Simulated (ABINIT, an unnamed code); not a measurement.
# W (Tungsten): phonons and their coupling to the electrons, part 6 of 6

Aim: phonons of metallic W (Tungsten) and how strongly they couple to the electrons.

ABINIT 10.8.3; DFT PBE, scalar-relativistic, plane waves, PseudoDojo norm-conserving pseudopotentials.

So far, electron-phonon coupling constant: step 10 (coupling on the Fermi surface) 0.264; step 11 (integration Gaussian, broadening 0.005 Ha) 0.240; step 12 (integration Gaussian, broadening 0.01 Ha) 0.383. Also logarithmic mean frequency weighted by the coupling (K): step 10 212; step 11 216; step 12 212.

## 14. The same in the unnamed code

A second program on the same cell, potentials, cutoff and meshes tests the implementation of the phonon response, not its convergence. Its couplings are summed in its own way.

This step: DFT PBE, scalar-relativistic, plane waves, PseudoDojo norm-conserving pseudopotentials (unnamed code).

Contents of input.yaml:

```yaml
crystal:
  lattice:
    - [-1.5921162351, 1.5921162351, 1.5921162351]
    - [1.5921162351, -1.5921162351, 1.5921162351]
    - [1.5921162351, 1.5921162351, -1.5921162351]
  atoms:
    - { symbol: W, position: [0.0, 0.0, 0.0] }
kpoints:
  mp_grid: { grid: [12, 12, 12] }
hamiltonian:
  xc: pbe
  pseudopotentials: { kind: nc, accuracy: standard }
scf:
  occupations: { method: gaussian, width: 0.27211 }
output:
  eigenvalues: true
basis:
  ecutwfc: 843.553
phonons:
  method: dfpt
  qmesh: [4, 4, 4]
  temperatures: { t_max: 1000, t_step: 50 }
  qpath:
    path:
      - [[0.0, 0.0, 0.0], [0.5, -0.5, 0.5], [0.0, 0.0, 0.5], [0.0, 0.0, 0.0], [0.25, 0.25, 0.25], [0.5, -0.5, 0.5]]
      - [[0.25, 0.25, 0.25], [0.0, 0.0, 0.5]]
    npoints: 10
  electrical_resistivity: { temperatures: [77, 300], mesh: [24, 24, 24] }
```

The run is started by

```console
dft run input.yaml --threads 4 --pin off --max-ram 16384MiB --backend cpu --events-out ev --progress --plain --runs-dir out
```

Numbers of over 12 decimals in the logs are rounded to 6 here.

What it wrote:

```text
Warning: basis.ecutwfc = 843.553 eV is below the records' recommended 1006.821291 eV, and the density's cutoff is lower with it unless basis.ecutrho_ratio is high enough to keep the records' density cutoff: compare with a run at a higher cutoff
Engine: dft, x86_64-unknown-linux-gnu
Pseudopotentials: kind: nc
Pseudopotential: W, nc, valence charge 14, recommended cutoff 1006.821291 eV (normal), W.nc.paw (PseudoDojo's, or run here from an input of PseudoDojo's; its table is named by hamiltonian.pseudopotentials.accuracy)
Functional definition: PBE
  parameter kappa = 0.804
  parameter beta = 0.066725
  exchange = pbe_x(kappa = kappa, mu = beta*pi^2/3)
  correlation = pbe_c(beta = beta)
Crystal: 1 atoms, lattice volume = 16.143 Å³
Basis set: ecut = 843.553 eV, 935 PW (Γ), exchange–correlation on 54×54×54 points (8 copies of the dense FFT grid, shifted against one another)
Bands: 11, of which v1, the nominal top of the filled ones, is band 7 counted from 1 (6 counted from 0)
Symmetry: 48 space group operations
k-points: 72 of 1728
Non-local potential: W, projectors of the file, l = 0: 2, l = 1: 2, l = 2: 2, l = 3: 2
Initial density: superposition of atomic densities (chi_scale 0.1, normalization cell)
Initial wavefunctions: pseudopotential atomic-orbital guess
Functional: x = pbe(κ = 0.804, μ = 0.219515), c = pbe(β = 0.066725)
SCF iter   1: F=—  HF=-2064.254342 eV  |F-HF|=—  |Δ(HF+E_count)|=         —  Δρ=6.40e-2  dr2=5.42e-1  ethr=3.10e-3  ⟨swp⟩=6.0  Hψ=5591  notcnv=0
preconditioner: auto → none  [metal: Δε(μ)=0.033 eV  Ē_g=9.077 eV  σ=0.272 eV  W_gap=0.07  n_scr=0 (ndim 8)  ℏωp=22.6 eV  f_vac=0.000  D(μ)=0.37/eV (n_scr^D=0)]
SCF iter   2: F=—  HF=-2064.075122 eV  |F-HF|=—  |Δ(HF+E_count)|=   1.79e-1  Δρ=2.44e-2  dr2=3.81e-2  ethr=3.10e-3  ⟨swp⟩=2.8  Hψ=1966  notcnv=0  defer=6
SCF iter   3: F=—  HF=-2064.072562 eV  |F-HF|=—  |Δ(HF+E_count)|=   2.56e-3  Δρ=7.36e-3  dr2=2.57e-3  ethr=2.72e-4  ⟨swp⟩=1.9  Hψ=974  notcnv=0  defer=6
SCF iter   4: F=—  HF=-2064.072909 eV  |F-HF|=—  |Δ(HF+E_count)|=   3.46e-4  Δρ=2.78e-4  dr2=2.31e-6  ethr=1.84e-5  ⟨swp⟩=1.0  Hψ=786  notcnv=0  defer=6
SCF iter   5: F=—  HF=-2064.072931 eV  |F-HF|=—  |Δ(HF+E_count)|=   2.20e-5  Δρ=1.37e-4  dr2=3.53e-7  ethr=1.65e-8  ⟨swp⟩=3.2  Hψ=1692  notcnv=0  defer=6
SCF iter   6: F=—  HF=-2064.072929 eV  |F-HF|=—  |Δ(HF+E_count)|=   1.69e-6  Δρ=4.30e-5  dr2=5.57e-8  ethr=2.52e-9  ⟨swp⟩=2.0  Hψ=1178  notcnv=0  defer=6
SCF iter   7: F=—  HF=-2064.072929 eV  |F-HF|=—  |Δ(HF+E_count)|=   1.91e-8  Δρ=1.35e-5  dr2=4.77e-9  ethr=3.98e-10  ⟨swp⟩=2.3  Hψ=1220  notcnv=0  defer=6
SCF iter   8: F=—  HF=-2064.072929 eV  |F-HF|=—  |Δ(HF+E_count)|=   1.71e-9  Δρ=1.57e-6  dr2=7.01e-11  ethr=3.41e-11  ⟨swp⟩=2.6  Hψ=1301  notcnv=0  defer=6
SCF iter   9: F=-2064.072929 eV  HF=-2064.072929 eV  |F-HF|=4.55e-13  |Δ(HF+E_count)|=  2.46e-11  Δρ=4.78e-8  dr2=1.30e-13  ethr=1.00e-12  ⟨swp⟩=8.2  Hψ=4666  notcnv=0
SCF 1 converged in 9 iterations: F = -2064.072929 eV  dr2 = 1.30e-13
NSCF: frozen V_eff on 72 k-points
WARN: eigensolver did not converge in 14 slots of this pass, the one above among them; of largest residual over every band (k=1): 1 band(s) unlocked (lowest unlocked band 10, counted from 0; max residual 5.05e-3 eV among the unlocked bands, 5.05e-3 eV over every band); of lowest unlocked band (k=1): band 10
NSCF: frozen V_eff on 163 k-points
DFPT response loops at q = (0, 0, 0) (fractional): preconditioner auto → Kerker (q_TF=auto, 2.664 Å⁻¹) (partly filled bands, converged f_vac=0.000); β = 1.00, the filter's whole step (`scf.mixing.beta` (0.50) is not read by the response loops under this deck's `scf.mixing.preconditioner`; to damp them name `kerker` or `kerker_dos`, under which they read `scf.mixing.beta`, and type it under 1.00, their step now; both keys bind the ground state too); Broyden in place of MSR1
NSCF: frozen V_eff on 1872 k-points
DFPT response loops at q = (0, 0, 0.25) (fractional): mixed as the last ones told, above
NSCF: frozen V_eff on 952 k-points
DFPT response loops at q = (0, 0, -0.5) (fractional): mixed as the last ones told, above
NSCF: frozen V_eff on 3456 k-points
DFPT response loops at q = (0, 0.25, 0.25) (fractional): mixed as the last ones told, above
NSCF: frozen V_eff on 524 k-points
DFPT response loops at q = (0.25, 0.25, 0.25) (fractional): mixed as the last ones told, above
NSCF: frozen V_eff on 1020 k-points
DFPT response loops at q = (0.25, 0.25, -0.25) (fractional): mixed as the last ones told, above
NSCF: frozen V_eff on 1872 k-points
DFPT response loops at q = (0.25, -0.5, -0.5) (fractional): mixed as the last ones told, above
NSCF: frozen V_eff on 326 k-points
DFPT response loops at q = (-0.5, -0.5, -0.5) (fractional): mixed as the last ones told, above
SCF iter   1: F=—  HF=-2064.254342 eV  |F-HF|=—  |Δ(HF+E_count)|=         —  Δρ=6.40e-2  dr2=5.42e-1  ethr=3.10e-3  ⟨swp⟩=6.0  Hψ=5591  notcnv=0
SCF iter   2: F=—  HF=-2064.075122 eV  |F-HF|=—  |Δ(HF+E_count)|=   1.79e-1  Δρ=2.44e-2  dr2=3.81e-2  ethr=3.10e-3  ⟨swp⟩=2.8  Hψ=1966  notcnv=0  defer=6
SCF iter   3: F=—  HF=-2064.072562 eV  |F-HF|=—  |Δ(HF+E_count)|=   2.56e-3  Δρ=7.36e-3  dr2=2.57e-3  ethr=2.72e-4  ⟨swp⟩=1.9  Hψ=974  notcnv=0  defer=6
SCF iter   4: F=—  HF=-2064.072909 eV  |F-HF|=—  |Δ(HF+E_count)|=   3.46e-4  Δρ=2.78e-4  dr2=2.31e-6  ethr=1.84e-5  ⟨swp⟩=1.0  Hψ=786  notcnv=0  defer=6
SCF iter   5: F=—  HF=-2064.072931 eV  |F-HF|=—  |Δ(HF+E_count)|=   2.20e-5  Δρ=1.37e-4  dr2=3.53e-7  ethr=1.65e-8  ⟨swp⟩=3.2  Hψ=1692  notcnv=0  defer=6
SCF iter   6: F=—  HF=-2064.072929 eV  |F-HF|=—  |Δ(HF+E_count)|=   1.69e-6  Δρ=4.30e-5  dr2=5.57e-8  ethr=2.52e-9  ⟨swp⟩=2.0  Hψ=1178  notcnv=0  defer=6
SCF iter   7: F=—  HF=-2064.072929 eV  |F-HF|=—  |Δ(HF+E_count)|=   1.91e-8  Δρ=1.35e-5  dr2=4.77e-9  ethr=3.98e-10  ⟨swp⟩=2.3  Hψ=1220  notcnv=0  defer=6
SCF iter   8: F=—  HF=-2064.072929 eV  |F-HF|=—  |Δ(HF+E_count)|=   1.71e-9  Δρ=1.57e-6  dr2=7.01e-11  ethr=3.41e-11  ⟨swp⟩=2.6  Hψ=1301  notcnv=0  defer=6
SCF iter   9: F=-2064.072929 eV  HF=-2064.072929 eV  |F-HF|=4.55e-13  |Δ(HF+E_count)|=  2.46e-11  Δρ=4.96e-8  dr2=1.27e-13  ethr=1.00e-12  ⟨swp⟩=3.0  Hψ=2085  notcnv=0
SCF 2 converged in 9 iterations: F = -2064.072929 eV  dr2 = 1.27e-13
NSCF: frozen V_eff on 72 k-points
NSCF: frozen V_eff on 145 k-points
[...]
SCF converged after 9 iterations
Free energy (F): -2064.072929 eV
Harris-Foulkes:  -2064.072929 eV  (|F-HF|=4.55e-13)
Internal energy: -2064.055123 eV  (E = F + TS)
E sigma→0 (E₀):  -2064.064026 eV
Entropy (-TS):   -0.017806 eV (-17.806 meV/atom)
Fermi energy:    22.004309 eV
--- Per-component energies (eV) ---
  E_band       = -89.132260
  E_kinetic    = 551.792504
  E_local      = -1116.387533  (includes V_loc(G=0)·N_el)
  E_nonlocal   = 342.698920
  E_hartree    = 221.505181
  E_xc         = -450.854876
  E_vxc        = -310.246523  (∫ρ·V_xc dr)
  E_ewald      = -1612.809320
  E_smearing   = -0.017806  (= −TS)
  E_closure    = -0.000000  (closes the sum)
  Σ components = -2064.072929   (vs F -2064.072929, Δ=0.00e0)
--- Band table (eV; the first three rows and the last of 72) ---
  k-point 0: bands = [... 3 lower, -15.7162, 12.5438, 20.8804, 20.8804, 20.8804, 24.2961, 24.2961, 36.5383]
  k-point 1: bands = [... 3 lower, -15.7166, 12.8702, 20.6860, 20.8310, 21.1976, 24.0058, 24.3013, 36.8027]
  k-point 2: bands = [... 3 lower, -15.7177, 13.7653, 20.1964, 20.5862, 22.1252, 23.6194, 24.3469, 37.2356]
  k-point 71: bands = [... 3 lower, -16.5667, 16.3977, 16.3977, 27.1153, 27.1153, 27.1153, 30.1718, 30.1718]
--- Phonons (Γ-DFPT): 1 representative perturbation + reference (Σ response iterations 4) ---
  ASR residual: 9.451e-5 → 0.000e0 eV/Å²; symmetrization residual: 4.066e-20 eV/Å²
  ASR residual per site (eV/Å²): 9.45e-5
  Γ frequencies (cm⁻¹): 0.00 0.00 0.00
--- Phonons (arbitrary-q DFPT): 8 irreducible q on the 4×4×4 mesh ---
  q = [0.0000, 0.0000, 0.0000] (star 1, of the zone-centre solve; hermiticity 1.94e-24, symmetrization 1.00e-15): -0.00 -0.00 -0.00
  q = [0.0000, 0.0000, 0.2500] (star 12, 2 solved perturbations in 1446 linear systems a pass and spin channel, the states on 936 of 1728 k-point pairs; hermiticity 5.03e-14, symmetrization 1.67e-13): 98.04 98.67 159.27
  q = [0.0000, 0.0000, -0.5000] (star 6, 2 solved perturbations in 756 linear systems a pass and spin channel, the states on 476 of 1728 k-point pairs; hermiticity 4.44e-14, symmetrization 7.29e-14): 124.76 147.06 216.51
  q = [0.0000, 0.2500, 0.2500] (star 24, 2 solved perturbations in 2664 linear systems a pass and spin channel, the states on 1728 of 1728 k-point pairs; hermiticity 7.55e-9, symmetrization 2.27e-14): 146.80 164.16 192.37
  q = [0.2500, 0.2500, 0.2500] (star 2, 1 solved perturbation on 262 of 1728 k-point pairs; hermiticity 3.28e-14, symmetrization 2.18e-13): 174.00 174.00 174.00
  q = [0.2500, 0.2500, -0.2500] (star 6, 2 solved perturbations in 804 linear systems a pass and spin channel, the states on 510 of 1728 k-point pairs; hermiticity 4.57e-14, symmetrization 8.44e-14): 127.42 127.42 196.24
  q = [0.2500, -0.5000, -0.5000] (star 12, 2 solved perturbations in 1446 linear systems a pass and spin channel, the states on 936 of 1728 k-point pairs; hermiticity 6.84e-14, symmetrization 6.69e-14): 150.17 183.14 198.65
  q = [-0.5000, -0.5000, -0.5000] (star 1, 1 solved perturbation on 163 of 1728 k-point pairs; hermiticity 1.87e-14, symmetrization 3.29e-13): 176.14 176.14 176.14
  sum rule: each row above includes the acoustic sum rule's correction from the zone centre's row sums; it moved no ω² by more than (0.37 cm⁻¹)²
  mesh force constants: q→R imaginary residual 0.00e0; ASR residual 9.451e-5 → 0.000e0 eV/Å²; symmetrization residual 1.421e-14 eV/Å²
  interpolated dispersion: 62 rows × 3 modes
  density of states and harmonic sums: on the 28×28×28 q-mesh, interpolated from the force constants of a 4×4×4 supercell (no non-analytic term)
  largest difference from the sums on the solved wave vectors: F 1.11e-2 eV, S 1.52e-5 and C_V 4.03e-6 eV/K
  zero-point energy: 0.029122 eV/cell   skipped modes (ω ≤ 0): 3   left out of the sums: 4.56e-5 of the cell's modes: C_V's classical limit lies that fraction below 3 k_B per atom; for a crystal, a wire or a layer, F and S can be off by more, and a phonons.interpolated_qmesh denser along its periods is the remedy for the sampling
--- Electrical resistivity: potentials and phonons of a 4×4×4 supercell ---
  scattering by harmonic phonons alone, with no dipole-dipole term; scattering by other electrons, impurities, surfaces and spin disorder is left out, and so is spin–orbit coupling
  the resistivity is that of a variational response, whose dependence on the energy is improved iteratively
  at the Fermi level of each mesh (of a tensor a third of its trace):
           mesh   spin    states/(eV spin)  plasma energy (eV)         λ      λ_tr    ħω_log (meV)
       24×24×24                     0.2189              7.3758    0.2935    0.2891          18.570
       12×12×12                     0.2329              7.3689    0.3137    0.3099          18.709
          6×6×6                     0.2038              6.6074    0.3064    0.2904          18.837
  resistivity on the deck's mesh, µΩ·cm:
     T (K)       trace/3  mesh converged            xx            yy            zz    lowest order   relaxation time
     77.00     6.9411e-1              no     6.9411e-1     6.9411e-1     6.9411e-1       8.4801e-1         7.4419e-1
    300.00      5.7147e0              no      5.7147e0      5.7147e0      5.7147e0        6.0753e0          6.0005e0
  mean free path at 77 K (of a tensor a third of its trace): 149 nm by what each carries, 122 by the Fermi surface alone
  Hall coefficient in a weak field at 77 K (a third of the trace): 1.365e-10 m³/C (as a tensor it moves by 4.1 % between the two finest meshes); by each state's relaxation time: 1.506e-10 m³/C; by a constant relaxation time: 3.458e-11 m³/C
  mean free path at 300 K (of a tensor a third of its trace): 16.7 nm by what each carries, 14.9 by the Fermi surface alone
  Hall coefficient in a weak field at 300 K (a third of the trace): 1.507e-10 m³/C (as a tensor it moves by 1.7 % between the two finest meshes); by each state's relaxation time: 1.540e-10 m³/C; by a constant relaxation time: 3.634e-11 m³/C
  the resistivity times a path that all electrons share, by the Fermi surface of the deck's mesh alone (a third of the trace): 8.498e-16 Ω·m²
  not converged in the mesh (λ; λ_tr; the resistivity at 77 K by 6.36 %; the resistivity at 300 K by 8.84 %): between neighbouring meshes, the two finest first, λ moves by 6.89 % and 2.32 %, λ_tr by 7.18 % and 6.30 % and the resistivity by up to 8.84 % and 19.64 %; an estimate, no bound, puts it up to 6.3e-7 % above the Boltzmann equation's exact value after up to 5 iterations (at most 30 are made, fewer where the estimate is under 1.0e-6 % of each spin channel's own resistivity)
  vibrations of 64 cells: unjudged by the run; compare a larger repeat
  the changes of the potential over all sites missed a rigid shift's by 0.00 % (the site terms' by 0.00 %)
  at the force constants' own smearing the fine mesh and the k-points of their solves give squared frequencies that differ by 7.2 % of the larger at the most, at (0.25, -0.5, -0.5)
```

Run time: 3.3 min. Hardware: 4 threads of Intel Xeon Platinum 8375C at 2.90GHz (Ice Lake), shared host; peak memory 3.2 GiB; 13 min of CPU time.

Read from the output:

- sum-rule residual before enforcement: 9.45e-5 eV/Å²
- mean frequency: 156.6 cm⁻¹
- Debye temperature (second moment): 298 K
- logarithmic mean frequency: 151.8 cm⁻¹
- electron-phonon coupling constant: 0.2935
- logarithmic mean frequency weighted by the coupling: 215.5 K
- lowest mode on the q mesh (acoustic ones at the zone centre apart): 98.04 cm⁻¹
- vibrational entropy at 300 K: 33.46 J/(mol atoms K)

The alpha^2 F has structure finer than the step of the table below, so its rows give means over 1 meV, whole bins alone (the curve runs from 0.052 to 26.7 meV). Peaks (meV: height): 19.9: 0.361, 25.4: 0.460.

Alpha^2 F against phonon energy; means over each step:

| phonon energy (meV) | alpha^2 F |
| --- | --- |
| 1 | 1.4e-5 |
| 2 | 3.1e-4 |
| 3 | 9.6e-4 |
| 4 | 0.00172 |
| 5 | 0.00263 |
| 6 | 0.00360 |
| 7 | 0.00466 |
| 8 | 0.00583 |
| 9 | 0.00734 |
| 10 | 0.00973 |
| 11 | 0.0132 |
| 12 | 0.0193 |
| 13 | 0.0295 |
| 14 | 0.0448 |
| 15 | 0.0668 |
| 16 | 0.143 |
| 17 | 0.273 |
| 18 | 0.325 |
| 19 | 0.346 |
| 20 | 0.351 |
| 21 | 0.256 |
| 22 | 0.157 |
| 23 | 0.128 |
| 24 | 0.223 |
| 25 | 0.316 |
| 26 | 0.0792 |

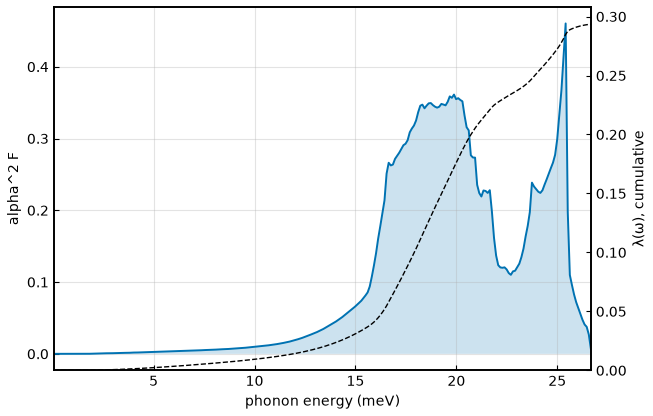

Alpha^2 F, plotted against phonon energy. The dashed line is the running λ.

## 15. Side by side: ABINIT PseudoDojo and the unnamed code, PseudoDojo

Worked out from the results:

```
root-mean-square difference             : 0.02 cm⁻¹
largest difference                      : 0.03 cm⁻¹
root-mean-square difference on the path : 0 cm⁻¹
largest difference on the path          : 0.1 cm⁻¹
```

The two runs side by side. Further quantities:

```csv
quantity,ABINIT PseudoDojo,"unnamed code, PseudoDojo"
λ,0.2643,0.294
ω_log (K),212.2,215.5
```

The interpolated bands of the two lie on top of each other.

At the solved wavevectors the largest difference (acoustic modes at Γ apart) is 0.01 % of the highest mode; λ differs by 10 %.

## 16. What came out

```
space group after relaxation                                       : Im-3m
volume per atom                                                    : 16.1 Å³
q mesh                                                             : 4×4×4
lowest mode on the q mesh (acoustic ones at the zone centre apart) : 98.1 cm⁻¹
zero-point energy per atom                                         : 29.1 meV
heat capacity at 300 K                                             : 23.8 J/(mol atoms K)
vibrational entropy at 300 K                                       : 33.4 J/(mol atoms K)
electron-phonon coupling constant                                  : 0.264
logarithmic mean frequency weighted by the coupling                : 212.2 K
density of states at the Fermi level                               : 0.396 states/eV/cell
imaginary modes on the q mesh                                      : none
largest difference from the unnamed code, PseudoDojo                         : 0.03 cm⁻¹
```

In words: These meshes don't fix the electron-phonon coupling of W (Tungsten): λ on the q mesh runs from 0.24 to 0.38 with the way of summing, weak coupling throughout. W (Tungsten) is dynamically stable on the 4×4×4 mesh; its spectrum reaches 217 cm⁻¹. λ is 0.26 by tetrahedra on the dense mesh and 0.29 by the unnamed code's sums without a broadening; neither is converged in the meshes. ABINIT PseudoDojo and the unnamed code, PseudoDojo agree to 0.03 cm⁻¹ (0.01 % of the highest mode compared) on all solved modes but the acoustic ones at Γ. These are harmonic frequencies at zero temperature: anharmonic shifts and linewidths and thermal expansion are left out. Spin-orbit coupling is left out, which can matter for the heavy elements here. In a metal the frequencies hang on the k mesh and the smearing, most of all near Kohn anomalies. The unnamed code warns that the cutoff lies 16 % under the one recommended for these files; agreement at one cutoff is not convergence.

[Host names and launcher messages were left out of these logs when they were recorded.]

[Logs are printed without paths, hosts, clocks, repeated set-up lines and the standing remarks that a program may print on its own settings, such as how far it seeks lower states.]

[Hosts, paths, dates, database ids (printed as entryN), source tags and the programs' standing remarks are cut or masked in the printed files.]
